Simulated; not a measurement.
# PtSe₂: electron bands

Two layers of PtSe₂, a = 3.737 Å in the plane. These bands were taken from a PBE calculation by the program (a plane-wave cutoff of 420 eV and 6 × 6 × 1 k-points). Dots are the computed points. Zero is the top of the valence band.

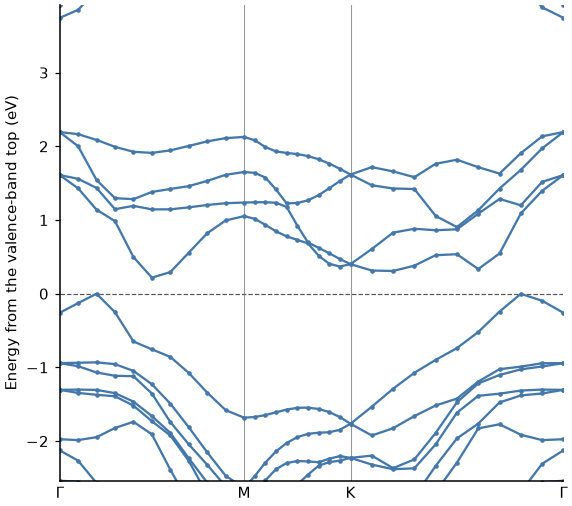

## Questions

1. Where on the path is the highest filled state?
2. Where does the lowest empty state lie?
3. Is the gap on this path direct, and how large is it?

## Answers

1. Between Γ and M (about 20 % of the way from Γ). Another maximum, between Γ and K (about 20 % of the way from Γ), lies only 2 meV lower.
2. Between M and Γ (about 50 % of the way from M).
3. Indirect, 0.22 eV; the smallest vertical gap is 0.79 eV.

Spin–orbit coupling is left out.

Measured cost: 6.5 s on 1 × NVIDIA H100 80GB HBM3 (shared by up to 6 runs) with 3 threads of AMD EPYC 7R13 (Zen 3), shared host (SCF and bands, PBE, PtSe2, 6 atoms, k-mesh 6×6×1, cutoff 420 eV).
